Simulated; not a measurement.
# Cl2GeH4OSi: one molecule under many settings, part 2 of 2

Gaussian basis; the settings change from run to run.

## (7) PBE0/cc-pVTZ

Contents of in.yaml:

```yaml
crystal:
  periodic: [false, false, false]
  atoms:
    - {symbol: O, position_ang: [-1.711321, 1.084712, 0.272872]}
    - {symbol: Ge, position_ang: [-0.331067, 0.411072, -0.588079]}
    - {symbol: Si, position_ang: [0.977742, -0.939491, 0.868525]}
    - {symbol: Cl, position_ang: [-1.068705, -0.697757, -2.282169]}
    - {symbol: Cl, position_ang: [0.803604, 2.041614, -1.423301]}
    - {symbol: H, position_ang: [-2.270486, 1.640887, -0.277611]}
    - {symbol: H, position_ang: [2.107889, -1.462574, 0.066298]}
    - {symbol: H, position_ang: [0.121067, -2.040503, 1.368032]}
    - {symbol: H, position_ang: [1.459775, -0.084158, 1.978334]}
basis:
  gaussian: {orbitals: cc-pVTZ}
hamiltonian: {xc: {name: PBE0}}
output: {forces: true}
```

Launch:

```bash
$ dft run in.yaml --threads 4 --pin off --events-out ev --progress --plain --max-ram 10444MiB
```

Output:

```text
Functional definition: PBE0
  name "PBE0"
  cite "Adamo & Barone, J. Chem. Phys. 110, 6158 (1999) doi:10.1063/1.478522"
  cite "Perdew, Burke & Ernzerhof, Phys. Rev. Lett. 77, 3865 (1996) doi:10.1103/PhysRevLett.77.3865"
  parent pbe
  parameter a = 0.25
  parameter kappa = 0.804
  parameter beta = 0.06672455060314922
  exchange = (1 - a)*pbe_x(kappa = kappa, mu = beta*pi^2/3) + a*exact_x
  correlation = pbe_c(beta = beta)
1703 factors; their error is unknown
mean field evaluation 1: about -91534.0142 eV, gradient 5.5e1 eV
mean field evaluation 2: about -91520.2322 eV, gradient 1.0e2 eV
mean field evaluation 4: about -91538.8489 eV, gradient 4.5e0 eV
mean field evaluation 8: about -91539.2693 eV, gradient 4.9e-1 eV
mean field evaluation 16: about -91539.2694 eV, gradient 1.8e-5 eV
mean field -91539.26939228 eV, -3364.0061026210 hartree, gradient 1.8e-5 eV, S^2 0.000000; 0 other end points of the search recorded, 0 dependent functions left out
the calculation of the forces begins
reference -91539.26942690 eV, -3364.0061038934 hartree; 46, 46 occupied and 185, 185 virtual orbitals, 1703 factors
Total energy: -91539.26942690 eV, -3364.0061038934 hartree
Atom 0 at    -1.711321     1.084712     0.272872 Å, force     0.021153     0.007810    -0.070895 eV/Å
Atom 1 at    -0.331067     0.411072    -0.588079 Å, force    -0.101494     0.041222     0.091972 eV/Å
Atom 2 at     0.977742    -0.939491     0.868525 Å, force     0.003482    -0.002592     0.000262 eV/Å
Atom 3 at    -1.068705    -0.697757    -2.282169 Å, force    -0.029077    -0.038466    -0.062619 eV/Å
Atom 4 at     0.803604     2.041614    -1.423301 Å, force     0.038862     0.060986    -0.031582 eV/Å
Atom 5 at    -2.270486     1.640887    -0.277611 Å, force     0.036550    -0.036094     0.034704 eV/Å
Atom 6 at     2.107889    -1.462574     0.066298 Å, force     0.039402    -0.020543    -0.020480 eV/Å
Atom 7 at     0.121067    -2.040503     1.368032 Å, force    -0.025541    -0.036910     0.019635 eV/Å
Atom 8 at     1.459775    -0.084158     1.978334 Å, force     0.016665     0.024587     0.039002 eV/Å
Dipole moment:     0.063393    -0.136615     0.298584 e Å
```

Run time: 6.5 s. Hardware: 4 threads of Arm Neoverse V1, shared host; peak memory 0.89 GiB.

Largest force 0.143 eV/Å, dipole 1.61 D.

## (8) r2SCAN50/cc-pVTZ

This run has atoms shaken by 0.03 Å.

Contents of in.yaml:

```yaml
crystal:
  periodic: [false, false, false]
  atoms:
    - {symbol: O, position_ang: [-1.747917, 1.103423, 0.279238]}
    - {symbol: Ge, position_ang: [-0.270693, 0.435233, -0.552487]}
    - {symbol: Si, position_ang: [0.959415, -0.910405, 0.893017]}
    - {symbol: Cl, position_ang: [-0.989502, -0.737551, -2.277925]}
    - {symbol: Cl, position_ang: [0.787423, 1.997301, -1.448044]}
    - {symbol: H, position_ang: [-2.242104, 1.638530, -0.295355]}
    - {symbol: H, position_ang: [2.065175, -1.449991, 0.077956]}
    - {symbol: H, position_ang: [0.131869, -2.044447, 1.368609]}
    - {symbol: H, position_ang: [1.453264, -0.101847, 1.988427]}
basis:
  gaussian: {orbitals: cc-pVTZ}
hamiltonian: {xc: {name: r2SCAN50}}
output: {forces: true}
```

Same command.

Output:

```text
Functional definition: r2SCAN50
  name "r2SCAN50"
  cite "Bursch, Neugebauer, Ehlert & Grimme, J. Chem. Phys. 156, 134105 (2022) doi:10.1063/5.0086040"
  cite "Furness, Kaplan, Ning, Perdew & Sun, J. Phys. Chem. Lett. 11, 8208 (2020) doi:10.1021/acs.jpclett.0c02405"
  cite "Furness, Kaplan, Ning, Perdew & Sun, J. Phys. Chem. Lett. 11, 9248 (2020) doi:10.1021/acs.jpclett.0c03077"
  parent r2scan
  parameter a = 0.5
  parameter k0 = 0.174
  parameter k1 = 0.065
  parameter a1 = 4.9479
  exchange = (1 - a)*r2scan_x(k0 = k0, k1 = k1, a1 = a1) + a*exact_x
  correlation = r2scan_c
1860 factors; their error is unknown
mean field evaluation 1: about -91549.8200 eV, gradient 4.7e1 eV
mean field evaluation 2: about -91547.2752 eV, gradient 6.1e1 eV
mean field evaluation 4: about -91553.5807 eV, gradient 1.8e0 eV
mean field evaluation 8: about -91553.5853 eV, gradient 2.2e-2 eV
mean field evaluation 16: about -91554.4012 eV, gradient 1.7e-4 eV
mean field -91554.40118930 eV, -3364.5621859049 hartree, gradient 1.1e-5 eV, S^2 0.000000; 0 other end points of the search recorded, 0 dependent functions left out
the calculation of the forces begins
reference -91554.40119667 eV, -3364.5621861757 hartree; 46, 46 occupied and 185, 185 virtual orbitals, 1860 factors
Total energy: -91554.40119667 eV, -3364.5621861757 hartree
Atom 0 at    -1.747917     1.103423     0.279238 Å, force     2.490503    -1.479470    -0.183357 eV/Å
Atom 1 at    -0.270693     0.435233    -0.552487 Å, force    -2.692535    -0.129212     0.089887 eV/Å
Atom 2 at     0.959415    -0.910405     0.893017 Å, force     0.162318    -0.858752    -0.071563 eV/Å
Atom 3 at    -0.989502    -0.737551    -2.277925 Å, force     0.282123     0.466103     0.803382 eV/Å
Atom 4 at     0.787423     1.997301    -1.448044 Å, force     0.371587     0.595682    -0.190072 eV/Å
Atom 5 at    -2.242104     1.638530    -0.295355 Å, force    -0.770619     0.783310    -0.798654 eV/Å
Atom 6 at     2.065175    -1.449991     0.077956 Å, force     0.015120     0.094881     0.029542 eV/Å
Atom 7 at     0.131869    -2.044447     1.368609 Å, force    -0.011808     0.245723    -0.048366 eV/Å
Atom 8 at     1.453264    -0.101847     1.988427 Å, force     0.153311     0.281735     0.369200 eV/Å
Dipole moment:     0.215461    -0.048681     0.330024 e Å
```

Run time: 11 s. Hardware: 4 threads of Arm Neoverse V1, shared host; peak memory 0.96 GiB.

Largest force 2.903 eV/Å, dipole 1.91 D.

## (9) PBE/def2-SVP

Set apart from the defaults: D3(BJ) with three-body dispersion.

Contents of in.yaml:

```yaml
crystal:
  periodic: [false, false, false]
  atoms:
    - {symbol: O, position_ang: [-1.711321, 1.084712, 0.272872]}
    - {symbol: Ge, position_ang: [-0.331067, 0.411072, -0.588079]}
    - {symbol: Si, position_ang: [0.977742, -0.939491, 0.868525]}
    - {symbol: Cl, position_ang: [-1.068705, -0.697757, -2.282169]}
    - {symbol: Cl, position_ang: [0.803604, 2.041614, -1.423301]}
    - {symbol: H, position_ang: [-2.270486, 1.640887, -0.277611]}
    - {symbol: H, position_ang: [2.107889, -1.462574, 0.066298]}
    - {symbol: H, position_ang: [0.121067, -2.040503, 1.368032]}
    - {symbol: H, position_ang: [1.459775, -0.084158, 1.978334]}
basis:
  gaussian: {orbitals: def2-SVP}
hamiltonian: {xc: {name: PBE}, dispersion: d3bjatm}
output: {forces: true}
```

Launched as before.

Output:

```text
Functional definition: PBE
  name "PBE"
  cite "Perdew, Burke & Ernzerhof, Phys. Rev. Lett. 77, 3865 (1996) doi:10.1103/PhysRevLett.77.3865"
  parent pbe
  parameter kappa = 0.804
  parameter beta = 0.06672455060314922
  exchange = pbe_x(kappa = kappa, mu = beta*pi^2/3)
  correlation = pbe_c(beta = beta)
1312 factors; their error is unknown
mean field evaluation 1: about -91506.0240 eV, gradient 6.0e1 eV
mean field evaluation 2: about -91440.6042 eV, gradient 1.8e2 eV
mean field evaluation 4: about -91511.8180 eV, gradient 1.5e1 eV
mean field evaluation 8: about -91512.2999 eV, gradient 1.9e-1 eV
mean field evaluation 16: about -91512.2058 eV, gradient 7.0e-5 eV
mean field -91512.20584262 eV, -3363.0115355155 hartree, gradient 2.5e-5 eV, S^2 0.000000; 0 other end points of the search recorded, 0 dependent functions left out
the calculation of the forces begins
reference -91512.20587714 eV, -3363.0115367839 hartree; 46, 46 occupied and 74, 74 virtual orbitals, 1312 factors
Total energy: -91512.46655658 eV, -3363.0211165766 hartree
Atom 0 at    -1.711321     1.084712     0.272872 Å, force    -0.056691    -0.224339     0.835762 eV/Å
Atom 1 at    -0.331067     0.411072    -0.588079 Å, force     0.269488    -0.225114     0.132692 eV/Å
Atom 2 at     0.977742    -0.939491     0.868525 Å, force    -0.167114     0.160796    -0.149199 eV/Å
Atom 3 at    -1.068705    -0.697757    -2.282169 Å, force    -0.155953    -0.308442    -0.395280 eV/Å
Atom 4 at     0.803604     2.041614    -1.423301 Å, force     0.314504     0.379822    -0.179494 eV/Å
Atom 5 at    -2.270486     1.640887    -0.277611 Å, force    -0.405862     0.420749    -0.454267 eV/Å
Atom 6 at     2.107889    -1.462574     0.066298 Å, force     0.254868    -0.120885    -0.171373 eV/Å
Atom 7 at     0.121067    -2.040503     1.368032 Å, force    -0.175004    -0.258060     0.122863 eV/Å
Atom 8 at     1.459775    -0.084158     1.978334 Å, force     0.121764     0.175474     0.258297 eV/Å
Dipole moment:     0.022287    -0.093870     0.251902 e Å
```

Run time: 1.4 s. Hardware: 4 threads of Arm Neoverse V1, shared host.

Largest force 0.867 eV/Å, dipole 1.30 D.

## (10) BLYP/def2-TZVPD

Options: atoms shaken by 0.03 Å, D3(BJ) dispersion.

Contents of in.yaml:

```yaml
crystal:
  periodic: [false, false, false]
  atoms:
    - {symbol: O, position_ang: [-1.648012, 1.128856, 0.249126]}
    - {symbol: Ge, position_ang: [-0.341958, 0.402854, -0.597520]}
    - {symbol: Si, position_ang: [0.963636, -0.958940, 0.923100]}
    - {symbol: Cl, position_ang: [-1.080373, -0.714203, -2.254295]}
    - {symbol: Cl, position_ang: [0.800452, 2.020053, -1.414503]}
    - {symbol: H, position_ang: [-2.309862, 1.610198, -0.318244]}
    - {symbol: H, position_ang: [2.131033, -1.469324, 0.028063]}
    - {symbol: H, position_ang: [0.167820, -2.029554, 1.408111]}
    - {symbol: H, position_ang: [1.464170, -0.073888, 1.894024]}
basis:
  gaussian: {orbitals: def2-TZVPD}
hamiltonian: {xc: {name: BLYP}, dispersion: d3bj}
```

The command is unchanged.

Output:

```text
Functional definition: BLYP
  name "BLYP"
  cite "Becke, Phys. Rev. A 38, 3098 (1988) doi:10.1103/PhysRevA.38.3098"
  cite "Lee, Yang & Parr, Phys. Rev. B 37, 785 (1988) doi:10.1103/PhysRevB.37.785"
  parameter beta = 0.0042
  parameter a = 0.04918
  parameter b = 0.132
  parameter c = 0.2533
  parameter d = 0.349
  exchange = b88_x(beta = beta)
  correlation = lyp_c(a = a, b = b, c = c, d = d)
1596 factors; their error is unknown
mean field evaluation 1: about -91550.6442 eV, gradient 7.4e1 eV
mean field evaluation 2: about -91477.4094 eV, gradient 1.9e2 eV
mean field evaluation 4: about -91558.7062 eV, gradient 1.9e1 eV
mean field evaluation 8: about -91559.2930 eV, gradient 1.5e-1 eV
mean field evaluation 16: about -91559.2728 eV, gradient 1.7e-4 eV
mean field -91559.27284377 eV, -3364.7412159045 hartree, gradient 7.4e-5 eV, S^2 0.000000; 0 other end points of the search recorded, 0 dependent functions left out
reference -91559.27329476 eV, -3364.7412324780 hartree; 46, 46 occupied and 219, 219 virtual orbitals, 1596 factors
Total energy: -91559.87443788 eV, -3364.7633240803 hartree
```

It took 4.5 s on 4 threads of Arm Neoverse V1, shared host; peak memory 0.48 GiB.

## (11) All runs side by side

```tsv
level	charge	multiplicity	geometry	functions	energy (eV)	time
wB97X/cc-pVDZ	0	1	relaxed	115	-91556.372	4.6 s
CCSD(T)/def2-SVP	0	1	relaxed	120	-91450.566	8.5 s
PBE0/aug-cc-pVDZ	-1	2	shaken	176	-91535.524	25 s
CAM-B3LYP/def2-TZVPP	0	1	relaxed	261	-91562.292	8 s
PBE0-DH/6-31G	0	1	relaxed	85	-91515.759	2 s
PBE0/cc-pVTZ	0	1	relaxed	231	-91539.269	6.5 s
r2SCAN50/cc-pVTZ	0	1	shaken	231	-91554.401	11 s
PBE/def2-SVP	0	1	relaxed	120	-91512.467	1.4 s
BLYP/def2-TZVPD	0	1	shaken	265	-91559.874	4.5 s
```

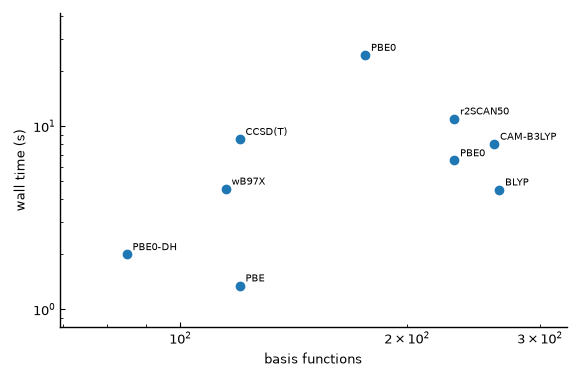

Wall time against the number of basis functions (shared host).

## (12) Outcome

The summary covers parts 1 to 2.

```
                                         quantity                   value
                                             runs                       9
                                         quickest     PBE/def2-SVP, 1.4 s
                                          slowest  PBE0/aug-cc-pVDZ, 25 s
spread of total energies, same state and geometry                111.7 eV
                  dipole, same state and geometry          1.30 to 1.67 D
```

What this shows: Run time spans a factor of 18, from PBE/def2-SVP to PBE0/aug-cc-pVDZ. The jobs differ in tasks and options as well as level. Total energies at one charge and spin differ by 112 eV between levels, so only differences within one level mean anything. At the PBE0-D4/def2-TZVP geometry and in the same state, the sound runs without point charges leave forces up to 0.87 eV/Å (PBE/def2-SVP), against 2.9 eV/Å where the atoms were moved. At that geometry and state the dipole changes by 29 % between the lowest and highest value.
